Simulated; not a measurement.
# Single-point calculation of HfH2

System: HfH2 (I4/mmm, 3 atoms in the cell).
Method: DFT PBE, scalar-relativistic, plane waves, PAW, no spin polarisation.

The structure derives from an entry of the Crystallography Open Database. Figures and captions count atoms from 1; the log counts them from 0 in places.

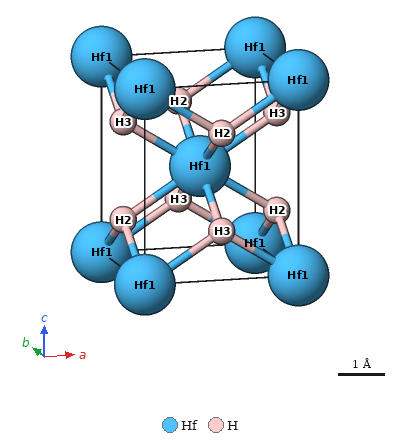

The structure (ball-and-stick view of the cell 2 times as large as that of the calculation, set on its symmetry axes, seen slightly off an axis; atoms are numbered from 1 in the order of the input).

## The input
```yaml
crystal:
  lattice:
    - [-1.739, 1.739, 2.1805]
    - [1.739, -1.739, 2.1805]
    - [1.739, 1.739, -2.1805]
  atoms:
    - { symbol: Hf, position: [0.0, 0.0, 0.0] }
    - { symbol: H, position: [0.75, 0.25, 0.5] }
    - { symbol: H, position: [0.25, 0.75, 0.5] }
basis:
  ecutwfc: 420
kpoints:
  mp_grid: { grid: [20, 20, 20] }
hamiltonian:
  xc: pbe
scf:
  occupations: { method: gaussian, width: 0.15 }
output:
  forces: true
  stress: true
  eigenvalues: true
  write_density: true
  write_potential: true
  elf: true
  volumetric_format: npy
```

Launch command:
```bash
dft run input.yaml --threads 1 --pin off --max-ram 1228MiB --backend cpu --events-out ev --progress --plain --runs-dir out
```

## Log
```
Engine: dft, x86_64-unknown-linux-gnu
Pseudopotentials: kind: paw
Pseudopotential: Hf, paw, valence charge 26, recommended cutoff 420 eV (normal), Hf.paw
Pseudopotential: H, paw, valence charge 1, recommended cutoff 420 eV (normal), H.paw
Functional definition: PBE
  parameter kappa = 0.804
  parameter beta = 0.06672455060314922
  exchange = pbe_x(kappa = kappa, mu = beta*pi^2/3)
  correlation = pbe_c(beta = beta)
Crystal: 3 atoms, lattice volume = 26.376 Å³
Basis set: ecut = 420 eV, 519 PW (Γ), exchange–correlation on 48×48×48 points (8 copies of the dense FFT grid, shifted against one another)
Bands: 18, of which v1, the nominal top of the filled ones, is band 14 counted from 1 (13 counted from 0)
Symmetry: 16 space group operations
Space group: I4/mmm (ITA 139), of the structure as read, at distance tolerance 3.0e-5 Å
k-points: 641 of 8000
Non-local potential: Hf, projectors of the file, l = 0: 3, l = 1: 2, l = 2: 2, l = 3: 3
Non-local potential: H, projectors of the file, l = 0: 2, l = 1: 1
PAW form: soft (Blöchl's): semilocal exchange-correlation on the pseudo side does not see the compensation charge
PAW one-centre angular grid: Hf, 590 points (default); XC on 64 Gauss nodes
PAW one-centre angular grid: H, 110 points (default); XC on 64 Gauss nodes
Initial density: superposition of atomic densities (neutral atoms: chi_scale 0, normalization atom), corrected by the library's trained network
Initial wavefunctions: pseudopotential atomic-orbital guess
Functional: x = pbe(κ = 0.804, μ = 0.2195149727645171), c = pbe(β = 0.06672455060314922)
SCF iter   1: F=—  HF=-15754.524661 eV  |F-HF|=—  |Δ(HF+E_count)|=         —  Δρ=1.61e-3  dr2=3.21e-4  ethr=1.77e-3  ⟨swp⟩=4.4  Hψ=46775  notcnv=0
preconditioner: auto → Kerker (q_TF=auto, 2.756 Å⁻¹)  [metal: Δε(μ)=0.003 eV  Ē_g=18.613 eV  σ=0.150 eV  W_gap=0.01  n_scr=12 (ndim 8)  ℏωp=36.9 eV  f_vac=0.000  D(μ)=0.53/eV (n_scr^D=0)]
SCF iter   2: F=—  HF=-15754.525183 eV  |F-HF|=—  |Δ(HF+E_count)|=   5.22e-4  Δρ=9.70e-4  dr2=1.29e-4  ethr=1.15e-6  ⟨swp⟩=2.1  Hψ=24988  notcnv=0
SCF iter   3: F=—  HF=-15754.525382 eV  |F-HF|=—  |Δ(HF+E_count)|=   1.99e-4  Δρ=2.12e-4  dr2=9.43e-6  ethr=4.62e-7  ⟨swp⟩=2.3  Hψ=18438  notcnv=0
SCF iter   4: F=—  HF=-15754.525379 eV  |F-HF|=—  |Δ(HF+E_count)|=   3.16e-6  Δρ=1.03e-4  dr2=1.82e-6  ethr=3.37e-8  ⟨swp⟩=2.0  Hψ=20536  notcnv=0
SCF iter   5: F=—  HF=-15754.525381 eV  |F-HF|=—  |Δ(HF+E_count)|=   2.45e-6  Δρ=4.27e-5  dr2=3.10e-7  ethr=6.51e-9  ⟨swp⟩=2.0  Hψ=16200  notcnv=0
SCF iter   6: F=-15754.525382 eV  HF=-15754.525382 eV  |F-HF|=4.95e-10  |Δ(HF+E_count)|=   3.91e-7  Δρ=6.72e-6  dr2=9.09e-9  ethr=3.57e-10  ⟨swp⟩=8.2  Hψ=75258  notcnv=0
SCF 1 converged in 6 iterations: F = -15754.525382 eV  dr2 = 9.09e-9
  greatest PAW one-centre occupation: 0.998 electrons in one spin orbital (limit 2), on the Hf atom at site 0 (counted from 0), in its partial waves of l = 3
SCF converged after 6 iterations
Free energy (F): -15754.525382 eV
Harris-Foulkes:  -15754.525382 eV  (|F-HF|=4.95e-10)
Internal energy: -15754.519444 eV  (E = F + TS)
E sigma→0 (E₀):  -15754.522413 eV
Entropy (-TS):   -0.005938 eV (-1.979 meV/atom)
Fermi energy:    18.321185 eV
--- Per-component energies (eV) ---
  E_band       = -4.440776
  E_kinetic    = 452.403130
  E_local      = -5352.244608  (includes V_loc(G=0)·N_el)
  E_nonlocal   = -1241.817645
  E_hartree    = 2501.894906
  E_xc         = -318.848191
  E_vxc        = -290.834227  (∫ρ·V_xc dr)
  E_paw        = -6927.623046  (= ΣΔE_a)
  E_vpaw       = 1424.263028  (= ΣTr[D̂ρ^β])
  E_aug_tail   = -0.002488  (compensation charges beyond the density's cutoff)
  E_ewald      = -4868.281503
  E_smearing   = -0.005938  (= −TS)
  E_closure    = -0.000000  (closes the sum)
  Σ components = -15754.525382   (vs F -15754.525382, Δ=0.00e0)
--- Forces (eV/Å), atoms counted from 1 ---
  atom   1  Hf     0.00000000     0.00000000     0.00000000
  atom   2  H     -0.00000000    -0.00000000     0.00000000
  atom   3  H      0.00000000    -0.00000000     0.00000000
  max |Σ_I F_I| component: 6.51e-19 eV/Å
--- Stress (GPa, compression-positive) ---
       -0.141654       0.000000       0.000000
        0.000000      -0.141654       0.000000
       -0.000000      -0.000000      -1.188471
  P = ⅓ Tr σ = -0.4906 GPa (-4.906 kbar)
--- Band table (eV; the first three rows and the last of 641) ---
  k-point 0: bands = ["-44.2040", "-12.6876", "-12.6876", "-12.6353", "5.7368", "5.8437", "5.8437", "5.8516", "5.8753", "5.8753", "5.9028", "7.0042", "16.9873", "17.8374", "17.8374", "18.6507", "20.1488", "21.4826"]
  k-point 1: bands = ["-44.2030", "-12.7024", "-12.6902", "-12.6405", "5.7390", "5.8431", "5.8443", "5.8520", "5.8743", "5.8745", "5.9017", "7.0910", "16.2732", "17.9103", "18.6430", "18.6911", "20.0645", "21.4120"]
  k-point 2: bands = ["-44.2002", "-12.7448", "-12.6974", "-12.6556", "5.7455", "5.8418", "5.8462", "5.8529", "5.8713", "5.8722", "5.8985", "7.3473", "15.3482", "18.1278", "18.8133", "19.7372", "19.8402", "21.3235"]
  k-point 640: bands = ["-44.1502", "-13.1695", "-12.9463", "-12.9463", "5.8298", "5.8378", "5.8392", "5.8392", "5.8586", "5.8820", "5.8820", "10.5590", "13.8752", "14.5074", "22.8431", "22.9701", "22.9701", "23.8636"]
```

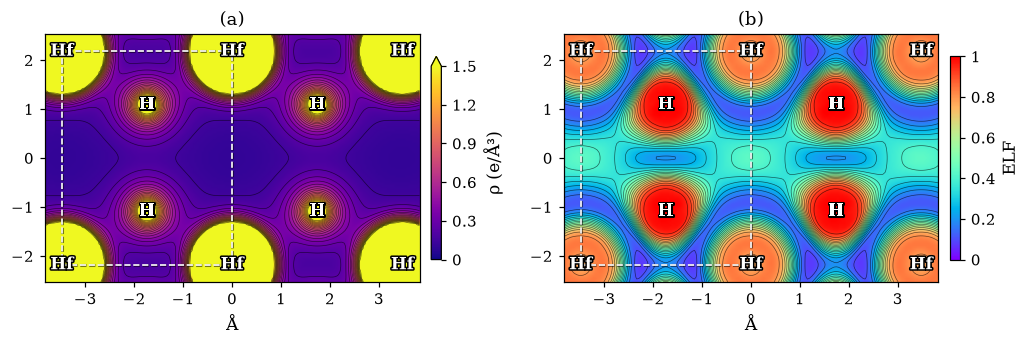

(a) valence electron density; (b) ELF on the (010) plane of the conventional cell. The section cuts through Hf and H sites. Hf–H (2.05 Å): ρ at the midpoint is about 0.62 e/Å³, with its minimum of 0.35 e/Å³ about 1.3 Å from Hf; the ELF climbs to about 1 towards the hydrogen, as it does in any bond to H. Away from the nuclei the density in this plane falls to 0.1 e/Å³ at its lowest. The strong features right at Hf lie inside the PAW spheres (semicore, d or f shells) and say nothing about bonding. Core electrons are frozen (PAW), so the fields are smoothed inside the atomic spheres.

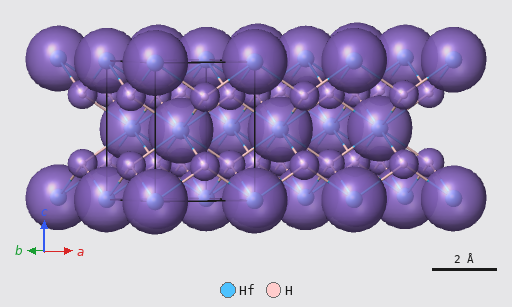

Isosurface of the valence pseudo-density at 0.6 e/Å³ (purple), seen at an oblique angle. Sticks mark near contacts. The outline is the cell set on symmetry axes. At this value the density breaks into separate islands; it holds about 80 % of the electrons treated as valence (semicore included). It is pinched off along the Hf–H (2.05 Å) contacts. On the grid the lowest density along these lines, outside the cores, is 0.35 e/Å³ (Hf–H, 2.05 Å).

## Key numbers

```tsv
quantity	value
outcome	converged
space group (tolerance 0.01 Å)	I4/mmm (139)
electrons treated	28
free energy	−15754.5254 eV
Fermi energy	18.321 eV
gap on the k-point mesh	none (metallic)
pressure	−0.49 GPa
largest force (length of the vector)	under 0.001 eV/Å
hardware	1 thread of an x86-64 CPU, shared host
wall time	26 s
peak memory	0.65 GiB
```

## Notes

Spin–orbit coupling is left out, which matters for Hf.
